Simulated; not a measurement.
# H_i (bond centre, by O) in LaOF (P4/nmm), charge +1, part 2 of 2

Aim: the structure, spin and electronic states of H_i (bond centre, by O) in LaOF (P4/nmm) with charge +1. The model is a cell of 48 host atoms with 1 H put in.

Plane-wave PAW DFT, LDA; relaxation and single points of a defect supercell at fixed charge in a uniform background.

So far: Starting point; Geometry, LDA.

### 3. Levels and charges at this geometry

Level of this step: plane-wave PAW DFT, LDA; single point of a charged defect supercell on the structure relaxed with LDA.

The relaxed structure is kept and the sampling changed to a 2×2×2 shifted mesh. This run also reports how far each state near the gap is spread.

The sampling is now a 2×2×2 shifted mesh.

qp1.point/input.yaml reads:

```yaml
crystal:
  checkpoint: "../qp1.relax_smeared.run"
  host: checkpoint
total_charge: 1
basis:
  ecutwfc: 420
  xc_grid: 2
hamiltonian:
  xc: lda
kpoints:
  mp_grid: { grid: [2, 2, 2], shift: [0.5, 0.5, 0.5] }
scf:
  occupations: { method: fermi_dirac, width: 0.01 }
  max_iter: 80
output:
  forces: true
  eigenvalues: true
  charged_corrections:
    epsilon: [3.78, 3.78, 3.33]
    static_epsilon: [17.99, 17.99, 12.96]
    defect_position: [0.375, 0.5, 0.803926]
  eigenstates: { localisation: true }
  populations: true
  band_densities: [{ bands: [v1, v1] }, { bands: [c1, c1] }]
  write_density: true
  write_potential: true
  volumetric_format: npy
checkpoint:
  write: "../qp1.point.run"
  compress: false
  write_wavefunctions: false
  write_every: 100000
```

The run is started by

```bash
$ dft run input.yaml --threads 4 --pin off --max-ram 7536MiB --backend cpu --events-out ev --progress --plain --runs-dir out
```

Numbers of over 12 decimals in the logs are rounded to 6 here.

Log:

```text
[...]
crystal.checkpoint: the structure is that of <dir>, a `relax` run, at its step 15: its result, under lda at a charge of 1 e; 49 atoms read, 0 with a starting moment; no density is read with it (checkpoint.read); crystal.structure_sha256 for this input is
La: projections on atomic orbitals take those of the free atom [Kr 4d10] 4f0 5s2 5p6 5d1 6s2, of charge +0.00 (hamiltonian.pseudopotentials.projection_atoms); the dataset's partial waves leave at most 1.9e-5 of an orbital's norm unspanned inside its sphere
[...]
Crystal: 49 atoms, lattice volume = 731.596 Å³
Basis set: ecut = 420 eV, 14327 PW (Γ), exchange–correlation on 108×108×160 points (8 copies of the dense FFT grid, shifted against one another)
Bands: 241, of which v1, the nominal top of the filled ones, is band 192 counted from 1 (191 counted from 0)
Symmetry: 1 space group operations
[...]
k-points: 4 of 8 (time reversal used)
[...]
SCF iter   1: F=—  HF=-118931.706733 eV  |F-HF|=—  |Δ(HF+E_count)|=         —  Δρ=1.24e-2  dr2=1.11e0  ethr=1.77e-3  ⟨swp⟩=8.0  Hψ=4225  notcnv=0  defer=3
[...]
SCF iter  10: F=-118931.447123 eV  HF=-118931.447123 eV  |F-HF|=5.91e-9  |Δ(HF+E_count)|=   5.03e-8  Δρ=1.55e-6  dr2=1.68e-8  ethr=2.60e-11  ⟨swp⟩=26.5  Hψ=10302  notcnv=0
SCF 1 converged in 10 iterations: F = -118931.447123 eV  dr2 = 1.68e-8
[...]
SCF converged after 10 iterations
Free energy (F): -118931.447123 eV
[...]
Internal energy: -118931.447123 eV  (E = F + TS)
E sigma→0 (E₀):  -118931.447123 eV
Fermi energy:    10.715249 eV
[...]
--- Forces (eV/Å), atoms counted from 1 ---
  atom   1  La     0.00135566     0.00237965    -0.07786560
  atom   2  La    -0.00041829     0.00481291     0.05927147
  [... 7 atoms left out ...]
  atom  10  O     -0.00534049    -0.01351729    -0.00138007
  [... 6 atoms left out ...]
  atom  17  F     -0.00240768     0.00038286     0.00207204
  [... 1 atom left out ...]
  atom  19  La     0.06396189     0.01979600    -0.06016425
  [... 1 atom left out ...]
  atom  21  O      0.00031886     0.01022613    -0.05443214
  atom  22  O     -0.01783119     0.01980181    -0.02637521
  [... 9 atoms left out ...]
  atom  32  La     0.00114873     0.02921881     0.11992705
  [... 9 atoms left out ...]
  atom  42  F     -0.00059576    -0.00397548    -0.00268760
  [... 1 atom left out ...]
  atom  44  La     0.00009929    -0.04072915     0.12720248
  atom  45  O     -0.00062509    -0.11269043    -0.07980369
  [... 3 atoms left out ...]
  atom  49  H     -0.00013813     0.07919430     0.03292708
  max |Σ_I F_I| component: 5.83e-5 eV/Å
[...]
F Makov-Payne    = n/a  (the rows are of the electrons' constant alone; dft place-levels tells what screens the charge)
[...]
--- Band table (eV) ---
[...]
[... further k-points left out ...]
--- Löwdin populations: 49 sites ---
  site symbol       q [e]
     0     La     10.0698
     1     La     10.0722
  [... 7 atoms left out ...]
     9      O      6.4812
  [... 6 atoms left out ...]
    16      F      7.3901
  [... 1 atom left out ...]
    18     La     10.0664
  [... 1 atom left out ...]
    20      O      6.4442
    21      O      6.5096
  [... 9 atoms left out ...]
    31     La     10.0239
  [... 9 atoms left out ...]
    41      F      7.4094
  [... 1 atom left out ...]
    43     La     10.0468
    44      O      6.5122
  [... 3 atoms left out ...]
    48      H      0.6338
  spilling = 0.002058 (of n_electrons = 384.000000)
--- Band densities, each state counted as filled ---
  window                                       electrons  max residual (eV)  cut levels
  bands: [v1, v1]                               2.000000             1.5e-9           0
  bands: [c1, c1]                               2.000000             4.4e-4           0
```

Elapsed: 54 s, on 4 threads of Intel Xeon Platinum 8259CL at 2.50GHz (Skylake/Cascade Lake), shared host; peak memory 3.5 GiB.

Under LDA at a 2×2×2 shifted mesh the largest force component on this structure is 0.14 eV/Å, so it isn't at rest in these settings.

States next to the filling edge at the first k-point, on the run's own zero (eigenstates.tsv). The participation number counts the atoms that a state is spread over, of 49; bands count from 0.

```tsv
spin	band	energy (eV)	occupation	participation	largest share on	share
both	186	8.197	2.00	9.7	O33	0.16
both	187	8.269	2.00	9.1	O9	0.17
both	188	8.393	2.00	10.3	O39	0.14
both	189	8.402	2.00	10.1	O16	0.14
both	190	8.405	2.00	11.4	O39	0.12
both	191	8.519	2.00	10.2	O40	0.12
both	192	12.910	0.00	17.5	H49	0.14
both	193	13.043	0.00	23.8	La32	0.08
both	194	13.115	0.00	31.2	La44	0.08
both	195	13.163	0.00	31.6	La44	0.09
both	196	13.198	0.00	29.2	La43	0.08
```

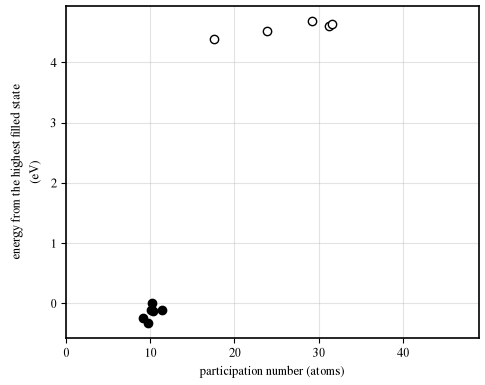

States next to the filling edge at the first k-point: energy against spread. Filled marks are occupied, open marks empty.

Under LDA at the first k-point of a 2×2×2 shifted mesh, the highest filled state is spread over 10 of 49 atoms, and the lowest empty one, 4.39 eV above it, is spread over 18 of 49 atoms.

Löwdin populations of the atoms near the centre, and their excess over far atoms of the same element, which can also hold differences between inequivalent host sites (the log counts sites from 0):

```tsv
atom	distance from the centre (Å)	electrons	excess
O45	1.12	6.512	0.048
H49	1.30	0.634	-
La19	1.33	10.066	0.006
O22	2.24	6.510	0.045
O10	2.33	6.481	0.017
F42	2.40	7.409	0.026
La32	2.95	10.024	-0.037
La44	3.07	10.047	-0.014
```

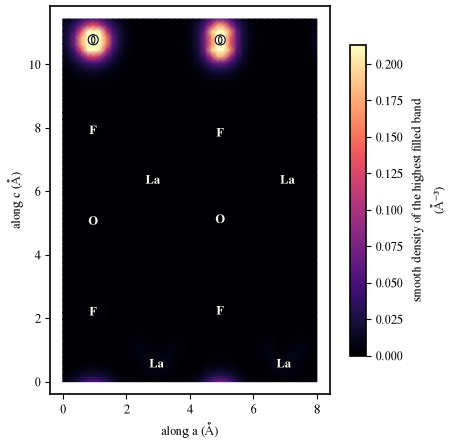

Smooth density of the highest filled band in the ac plane at fractional y = 0.500, through the centre, with atoms of La and O and F within 0.45 Å of it.

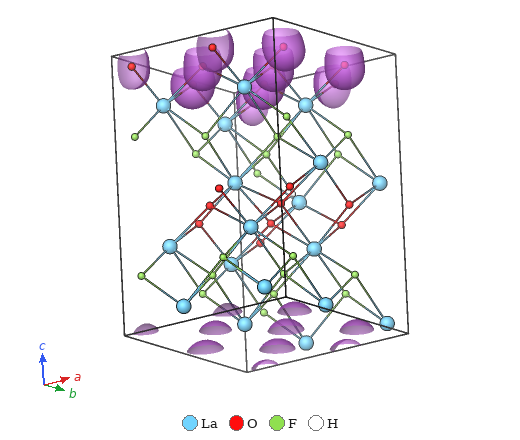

Surface of smooth density of the highest filled band = 0.016 Å⁻³, which holds about 70 % of the integral of its size. H lies hidden behind other atoms in this view.

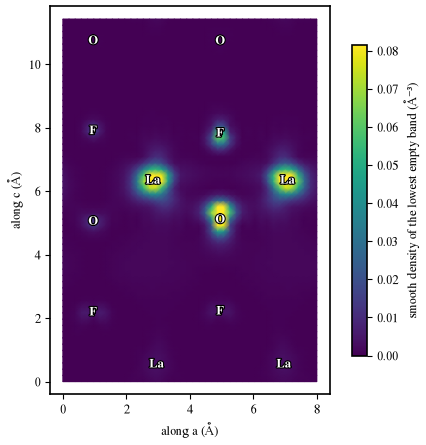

Smooth density of the lowest empty band in the ac plane at fractional y = 0.500, through the centre, with atoms of La and O and F within 0.45 Å of it.

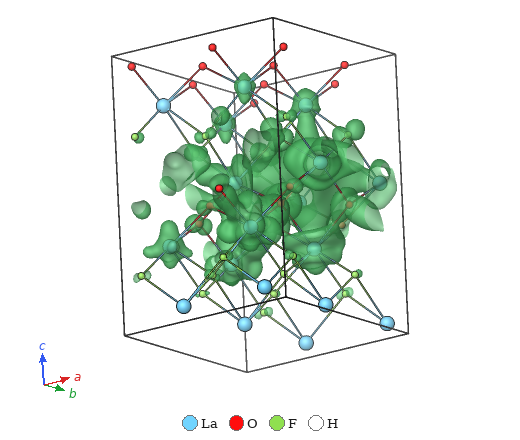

Surface of smooth density of the lowest empty band = 0.0061 Å⁻³, which holds about 70 % of the integral of its size. H lies hidden behind other atoms in this view.

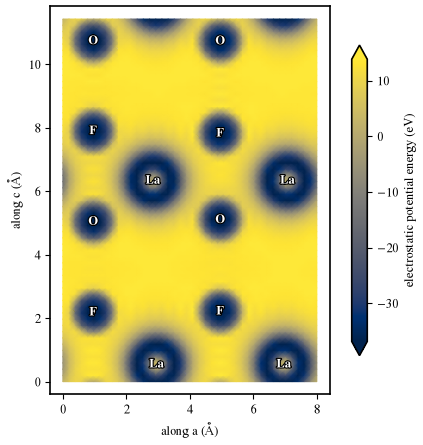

Electrostatic potential energy in the ac plane at fractional y = 0.500, through the centre, with atoms of La and O and F within 0.45 Å of it. With pseudopotentials it is smooth inside the atoms' cores, unlike the true potential.

From the caveats of place-levels on the LDA run of this state at a 2×2×2 shifted mesh, each cut to its opening words:

- charge +1: it parts from the run at its places by a charge that spreads by about 2.6 Å along one vector (1.4 Å or more is wide), by its potential at epsilon [3.78, 3.78, [...]
- charge +1: its displacements don't fall off away from the defect: farther atoms stand 0.029 Å off the host's places

### 4. Results

```json
{"charge": "+1", "total moment": "none, the run has no spin polarisation", "energy gained in the first finished relaxation of this state as set up": "16.21 eV, from the start as set up", "largest displacement from the places given at the start": "1.31 Å", "neighbours of H49": "O 0.98, O 2.30, O 2.31, F 2.35, La 2.36, La 2.42, La 2.42 Å", "highest filled state at the first k-point": "spread over 10 of 49 atoms", "lowest empty state at the first k-point": "4.39 eV above it, spread over 18 of 49 atoms"}
```

**Reading.** At charge +1 the cell relaxes by 16.21 eV from its start (a figure that depends in part on that start) in its first finished relaxation; after the last one (LDA) atoms stand up to 1.31 Å from the places given at the start; at the first k-point the highest filled state is spread over 10 of 49 atoms and the lowest empty one lies 4.39 eV above it. place-levels (LDA) holds charge +1 at 0 μB. The energy fell by 16.215 eV from the randomly displaced start; against the sites as typed, H49 ends farthest off, by 1.31 Å, once the mean shift is taken out. H49 ends 1.30 Å from where it was put, so the defect's name tells the start alone. Against a neutral run at the same places, place-levels reads the difference in charge as wide (2.60 Å where it is widest against the cell, wide from 1.39 Å); the carrier so read can be that of either run. Keep in mind: the images are only 8.0 Å apart; LDA makes the gap too small and tends to spread out bound carriers; spin–orbit coupling, which can matter with heavy atoms, is left out; force components of up to 0.14 eV/Å remain in a run at the final settings.

[Logs are printed without paths, hosts, clocks, repeated set-up lines and the standing remarks that a program may print on its own settings, such as how far it seeks lower states.]

[Hosts, paths, dates, database ids (printed as entryN), source tags and the programs' standing remarks are cut or masked in the printed files.]

[A defect's name tells the site on which it was built; relaxed atoms can leave that site.]

[For some hosts the program warned that the k-mesh of the response run may be too coarse for force constants and the static dielectric constant; such warnings are not shown here.]
